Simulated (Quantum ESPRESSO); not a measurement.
# Infrared spectrum of KBr from first principles

KBr in the cubic space group Fm3̄m, with a = 6.370 Å. The modes were computed with LDA in Quantum ESPRESSO (a plane-wave cutoff of 1075 eV and 8 × 8 × 8 k-points), at the computed lattice constants. Each line is drawn with a width of 4 cm⁻¹, chosen for the plot; the lines are those of transverse modes, and the longitudinal ones of polar modes lie higher.

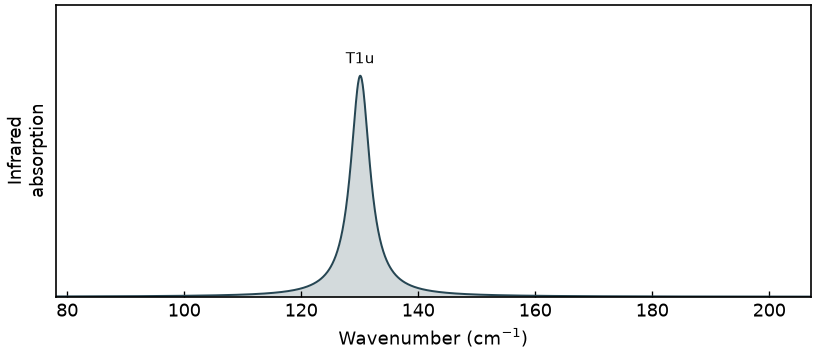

With two atoms in the primitive cell there are 3 optical modes. The two transverse ones lie at 130.1 cm⁻¹; the longitudinal one is lifted by its electric field.

Measured cost of this study's runs, whether or not they are used above (LDA, KBr, 2 atoms, k-mesh 8×8×8, cutoff 79 Ry), on shared hosts:

| program | run | hardware | wall time |
| --- | --- | --- | --- |
| Quantum ESPRESSO's pw.x | SCF | 4 MPI ranks of Arm Neoverse N1 | 17 s |
| Quantum ESPRESSO's ph.x | phonons by linear response | 4 MPI ranks of Arm Neoverse N1 | 5.6 min |
| Quantum ESPRESSO's dynmat.x | zone-centre modes, IR and Raman | 1 thread of Arm Neoverse N1 | 0.49 s |

Each time is that of one step. Some steps read the files of earlier runs, which need not all be listed here.

[This study's Quantum ESPRESSO runs used version 7.5.]
